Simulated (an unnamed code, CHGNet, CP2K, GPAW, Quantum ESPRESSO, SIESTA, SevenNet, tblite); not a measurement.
# Codes compared on Priceite (P2_1/c), Ca2B5H7O13 (108 atoms)

Aim: run Priceite (P2_1/c), Ca2B5H7O13 (108 atoms) in several programs and set results and cost side by side. A plane-wave run serves as the reference.

Program: the unnamed code. Level of theory: Kohn-Sham DFT, PBE, PAW, plane waves. Results are calculated unless marked as measured.

## Step 1: The structure

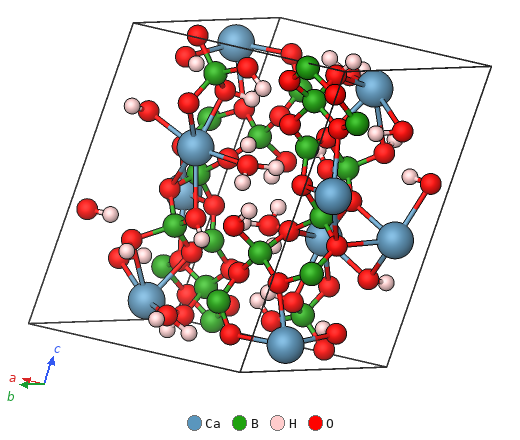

Start, viewed from a free direction; calcium blue, boron green, hydrogen pink, oxygen red. Bonds to atoms that aren't drawn are left out. Some periodic images of atoms are drawn too.

The cell holds 108 atoms: 8 Ca, 20 B, 28 H and 52 O. Cell: a = 11.580 Å, b = 6.984 Å, c = 12.352 Å, α = 90.0°, β = 110.6°, γ = 90.0°. It derives from Ca2B5H7O13 (P2_1/c), repeated 1×1×1. Ca2B5H7O13, space group P2_1/c, structure from the Crystallography Open Database, 1 x 1 x 1 conventional cells; every coordinate displaced by a Gaussian of 0.02 Å; bonds to H set to neutron lengths (C-H 1.089, N-H 1.015, O-H 0.983, B-H 1.19 Å) where the listed ones are shorter. Then every atom was moved at random, 0.05 Å r.m.s. a Cartesian component (hydrogen 0.6 of that).

## Step 2: The reference run

The PAW files are the set soft_2.

Contents of input.yaml:

```yaml
crystal:
  lattice:
    - [11.58, 0.0, 0.0]
    - [0.0, 6.9844, 0.0]
    - [-4.3405, 0.0, 11.56425]
  atoms:
    - { symbol: Ca, position: [0.01303, 0.75986, 0.57949] }
    - { symbol: Ca, position: [0.98497, 0.26496, 0.92217] }
    - { symbol: Ca, position: [0.99966, 0.24735, 0.4257] }
    - { symbol: Ca, position: [0.01181, 0.73282, 0.08464] }
    [... 98 atom lines left out ...]
    - { symbol: O, position: [0.59127, 0.74406, 0.41137] }
    - { symbol: O, position: [0.41375, 0.25189, 0.09016] }
    - { symbol: O, position: [0.32508, 0.45141, 0.71747] }
    - { symbol: O, position: [0.67416, 0.93907, 0.7849] }
    - { symbol: O, position: [0.6705, 0.56352, 0.28259] }
    - { symbol: O, position: [0.33149, 0.06872, 0.21557] }
kpoints:
  mp_grid: { grid: [1, 1, 1] }
hamiltonian:
  xc: pbe
scf:
  occupations: { method: fermi_dirac, width: 0.05 }
output:
  forces: true
  eigenvalues: true
  populations: true
  stress: true
```

Run with:

```bash
$ dft run input.yaml --threads 4 --pin off --max-ram 8192MiB --backend cpu --events-out ev --progress --plain --runs-dir out
```

Numbers of over 12 decimals in the logs are rounded to 6 here.

What it wrote:

```text
[...]
Pseudopotentials: kind: paw
Pseudopotential: Ca, paw, valence charge 10, recommended cutoff 420 eV (normal), Ca.paw
Pseudopotential: B, paw, valence charge 3, recommended cutoff 420 eV (normal), B.paw
Pseudopotential: H, paw, valence charge 1, recommended cutoff 420 eV (normal), H.paw
Pseudopotential: O, paw, valence charge 6, recommended cutoff 420 eV (normal), O.paw
[... 5 lines on functional and potentials left out ...]
Crystal: 108 atoms, lattice volume = 935.309 Å³
Basis set: ecut = 420 eV, 18309 PW (Γ), exchange–correlation on 160×96×180 points (8 copies of the dense FFT grid, shifted against one another)
Bands: 348, of which v1, the nominal top of the filled ones, is band 240 counted from 1 (239 counted from 0)
Symmetry: 1 space group operations
Space group: P1 (ITA 1), of the structure as read, at distance tolerance 9.8e-5 Å
k-points: 1
[... 9 lines on functional and potentials left out ...]
Initial density: superposition of atomic densities (neutral atoms: chi_scale 0, normalization atom), corrected by the library's trained network
Initial wavefunctions: pseudopotential atomic-orbital guess
[...]
SCF iter   1: F=—  HF=-47684.251849 eV  |F-HF|=—  |Δ(HF+E_count)|=         —  Δρ=3.91e-3  dr2=1.04e-1  ethr=1.77e-3  ⟨swp⟩=7.0  Hψ=1666  notcnv=0  defer=86
preconditioner: auto → Resta (q_TF=auto, 2.441 Å⁻¹)  ε∞=3.2  [insulator: Δε(μ)=4.742 eV  Ē_g=17.728 eV  σ=0.050 eV  W_gap=1.00  n_scr=236 (ndim 8)  ℏωp=26.2 eV  f_vac=0.087  D(μ)=0.00/eV (n_scr^D=0)  ε∞_Penn≈3.2]
[...]
SCF iter   8: F=—  HF=-47684.235728 eV  |F-HF|=—  |Δ(HF+E_count)|=   5.61e-7  Δρ=5.38e-6  dr2=2.22e-7  ethr=1.83e-10  ⟨swp⟩=2.0  Hψ=468  notcnv=0  defer=91
SCF iter   9: F=-47684.235728 eV  HF=-47684.235728 eV  |F-HF|=1.60e-8  |Δ(HF+E_count)|=   3.80e-8  Δρ=1.26e-6  dr2=1.40e-8  ethr=2.08e-11  ⟨swp⟩=18.0  Hψ=2306  notcnv=0
SCF 1 converged in 9 iterations: F = -47684.235728 eV  dr2 = 1.40e-8
[...]
SCF converged after 9 iterations
Free energy (F): -47684.235728 eV
Harris-Foulkes:  -47684.235728 eV  (|F-HF|=1.60e-8)
Internal energy: -47684.235728 eV  (E = F + TS)
E sigma→0 (E₀):  -47684.235728 eV
Fermi energy:    6.714768 eV
--- Per-component energies (eV) ---
[...]
Σ components = -47684.235728   (vs F -47684.235728, Δ=0.00e0)
--- Forces (eV/Å), atoms counted from 1 ---
  atom   1  Ca    -0.33448545     0.20698537     0.07162687
  atom   2  Ca     0.09014106    -0.57868015    -0.10570581
  atom   3  Ca    -0.58396407    -0.70763255    -0.91783340
  atom   4  Ca    -0.04945848     0.65449489    -0.59790989
[...]
atom 108  O     -0.49740216    -2.39784620     0.14311417
  max |Σ_I F_I| component: 3.38e-5 eV/Å
--- Stress (GPa, compression-positive) ---
        4.218488      -2.708200       2.286003
       -2.708197       1.946561      -0.448584
        2.285992      -0.448585       5.789772
  P = ⅓ Tr σ = 3.9849 GPa (39.849 kbar)
--- Band table (eV) ---
  k-point 0: bands = ["-34.5455", "-34.4974", "-34.2826", "-33.9965", [... 332 levels ...], "15.5453", "15.5960", "15.6326", "15.6890", "15.7176", "15.7435", "15.8541", "15.8944", "15.9490", "15.9961", "16.0882", "16.1252"]
--- Löwdin populations: 108 sites ---
  site symbol       q [e]
     0     Ca      8.2429
     1     Ca      8.2488
     2     Ca      8.2352
[...]
107      O      6.5316
  spilling = 0.009941 (of n_electrons = 480.000000)
```

The job ended after 15 s (4 threads of Arm Neoverse V1, shared host; peak memory 1.2 GiB; 54 s of CPU time).

Read from the output:

```yaml
free_energy: -47684.2357 eV
free_energy_per_atom: -441.5207 eV/atom
scf_cycles: 9
pressure: 3.985 GPa
r_m_s_force_component: 2.037 eV/Å
longest_force: 12.11 eV/Å
fermi_energy: 6.715 eV
spacing_of_highest_filled_and_lowest_empty_level: 4.708 eV
spilling_of_the_projection: 0.009941
```

Neighbours are counted within 1.21 Å (O-H), 1.83 Å (O-B), 3.08 Å (O-Ca).

Length of the force by element and coordination:

```
element  coordination  atoms  mean length of the force (eV/Å)  spread  least  most
      B           all     20                             3.61    1.60   1.13  6.61
      B             3      4                             5.62   0.870   4.43  6.61
      B             4     16                             3.11    1.32   1.13  6.56
     Ca           all      8                            0.876   0.356  0.400  1.53
      H           all     28                             2.30    2.16  0.381  9.47
      O           all     52                             2.99    2.34  0.585  12.1
      O             2      4                             4.81    2.58   2.86  9.15
      O             3     32                             3.00    2.35  0.669  12.1
      O             4     16                             2.50    2.00  0.585  8.60
```

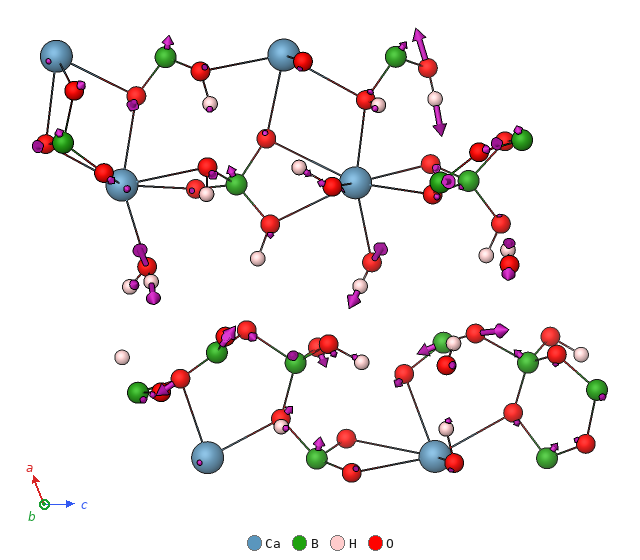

Forces as arrows; the longest in the cell is 12.1 eV/Å. Drawn is a slice 4 Å thick, seen along the normal of the ac plane. Bonds to atoms that aren't drawn are left out.

Löwdin charges by element and coordination (they lack the spilled electrons, 0.044 e an atom on average):

```
element  coordination  atoms  mean charge (e)  spread   least    most
      B           all     20            0.557  0.0202   0.510   0.590
      B             3      4            0.566  0.0125   0.548   0.581
      B             4     16            0.555  0.0211   0.510   0.590
     Ca           all      8             1.76  0.0044    1.75    1.76
      H           all     28            0.384  0.0193   0.353   0.424
      O           all     52           -0.599  0.0812  -0.738  -0.416
      O             2      4           -0.458  0.0263  -0.488  -0.416
      O             3     32           -0.599  0.0783  -0.738  -0.453
      O             4     16           -0.634   0.053  -0.736  -0.564
```

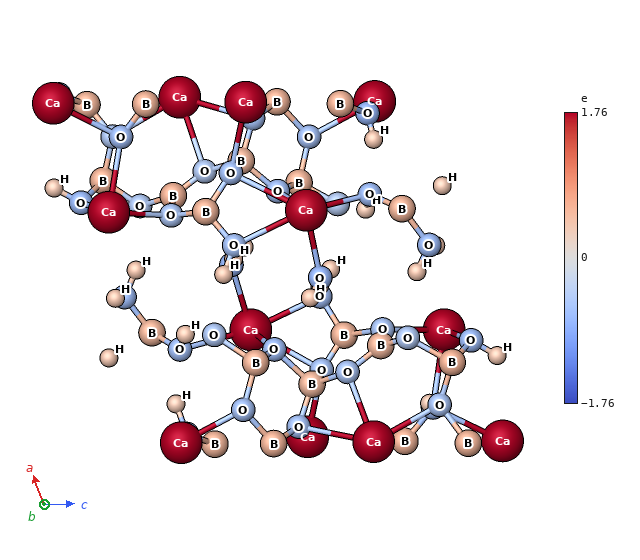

Atoms coloured by Löwdin charge. Drawn is a slice 4 Å thick, seen along the normal of the ac plane. Bonds to atoms that aren't drawn are left out.

The levels nearest the highest filled one (over half full), pooled over k-points and spins:

```
level less the highest filled one (eV)  occupation
                                -0.799           2
                                -0.726           2
                                -0.518           2
                                -0.300           2
                                -0.237           2
                                     0           2
                                  4.71           0
                                  5.50           0
                                  5.61           0
                                  5.68           0
                                  5.85           0
                                  5.93           0
```

## Step 3: Local order

Density 2.48 g/cm³, 8.660 Å³ an atom.

g(r), total and by pair (bins of 0.2 Å):

```
r (Å)  total   O-O   O-H   O-B  O-Ca   H-H   H-B
 0.80   0.26  0.00  1.04  0.00  0.00  0.00  0.00
 1.00   1.57  0.00  6.29  0.00  0.00  0.00  0.00
 1.20   0.25  0.00  0.20  1.12  0.00  0.00  0.00
 1.40   1.27  0.00  0.00  7.13  0.00  0.00  0.00
 1.60   0.86  0.00  0.00  4.43  0.00  1.05  0.00
 1.80   0.29  0.00  0.95  0.00  0.00  0.32  0.38
 2.00   0.27  0.00  0.44  0.00  0.00  0.00  1.65
 2.20   0.47  0.43  0.53  0.00  0.70  0.99  1.14
 2.40   1.68  3.71  0.55  0.00  6.34  0.96  0.33
 2.60   1.21  1.12  1.14  0.15  2.42  0.71  1.95
 2.80   0.96  0.38  1.29  0.67  0.12  2.00  1.79
 3.00   1.23  1.46  1.39  0.89  0.00  0.96  1.19
 3.20   1.09  1.28  1.31  1.01  0.00  1.30  0.79
 3.40   1.04  0.88  1.28  1.96  0.15  1.13  0.00
 3.60   0.97  0.80  0.93  1.34  0.60  0.95  0.88
 3.80   0.89  0.49  1.04  1.12  1.29  0.66  1.04
 4.00   0.88  0.87  0.95  0.53  1.68  0.42  1.17
 4.20   0.92  0.85  0.57  0.89  1.64  0.96  1.42
 4.40   0.97  0.80  0.70  1.13  1.44  1.27  1.44
 4.60   1.08  1.50  0.97  0.78  1.65  0.53  0.79
 4.80   1.05  1.35  0.99  0.70  1.21  0.91  0.86
 5.00   0.99  0.91  1.24  0.83  0.39  1.32  1.09
 5.20   0.87  0.81  1.21  0.70  0.79  0.91  0.86
 5.40   1.04  0.89  1.09  1.44  0.71  1.40  0.75
 5.60   1.08  1.10  1.14  1.39  0.43  0.60  0.90
 5.80   1.09  1.14  0.92  1.17  1.35  1.05  1.35
 6.00   0.96  0.89  0.70  1.05  1.12  1.66  0.96
 6.20   1.06  1.11  1.12  0.78  0.98  1.24  1.14
```

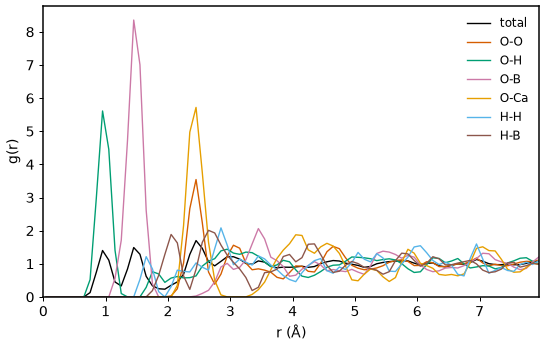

Pair distribution functions, lightly smoothed.

Bonds by pair of elements; cutoffs follow the first minimum of g(r), held within bounds set by covalent radii, and pairs that aren't listed don't count as bonded:

```
pair A-B  cutoff (Å)  bonds  mean length (Å)  spread (Å)  shortest (Å)  B about A  A about B
     O-H        1.21     28            0.985       0.059         0.845      0.538          1
     O-B        1.83     76             1.48       0.092          1.24       1.46        3.8
    O-Ca        3.08     64             2.46       0.111          2.24       1.23          8
```

How many atoms have how many bonded neighbours:

```
element  mean   1  2   3   4  8
      B   3.8   0  0   4  16  0
     Ca     8   0  0   0   0  8
      H     1  28  0   0   0  0
      O  3.23   0  4  32  16  0
```

Rings of the network by King's shortest-path rule, up to 12 atoms, one path for each pair of neighbours; H, halogens, alkali and alkaline-earth atoms are left out, and the last column divides by all other atoms, bonded or not:

```
ring size (atoms)  rings  per network atom
                6      8             0.111
```

## Step 4: The other programs

The programs:
- CHGNet: machine-learned potential, published weights.
- CP2K 2026.2: Gaussian basis with GTH pseudopotentials and a plane-wave density; labels give functional, basis (MOLOPT sets; SR short-range, UZH the newer set with its own potentials), grid cutoff/relative cutoff and solver (OT: orbital transformation; TRS4, TC2, SIGN: linear-scaling purification with its sparsity filter), or its built-in tight binding.
- GPAW 26.7.0: PAW with atomic orbitals (LCAO), plane waves or a real-space grid of spacing h.
- Quantum ESPRESSO 7.5: plane waves; labels (QE) give functional, pseudopotential set and cutoffs of waves/density.
- SIESTA 5.4.2: numerical atomic orbitals, whose automatically made sets are far from complete, with PseudoDojo norm-conserving potentials that we converted to its format (checked against plane waves on the same files for H, C, O, Si, Ge and Ca alone); labels give functional, basis size, energy shift and mesh cutoff.
- SevenNet: machine-learned potential, published weights.
- tblite 0.8.0: extended tight binding, driven from Python.

All use the same cell and atoms; the electronic-structure runs use the same k-mesh, and an electronic temperature of 580 K (0.05 eV) where levels are smeared.

(Part 1 of 2 ends here.)

[Also dropped from logs without a mark: logging warnings of Python, and SIESTA's first energy breakdown and zero terms.]

[Logs are printed without paths, hosts, clocks, repeated set-up lines and the standing remarks that a program may print on its own settings, such as how far it seeks lower states.]

[Hosts, paths, dates, database ids (printed as entryN), source tags and the programs' standing remarks are cut or masked in the printed files.]
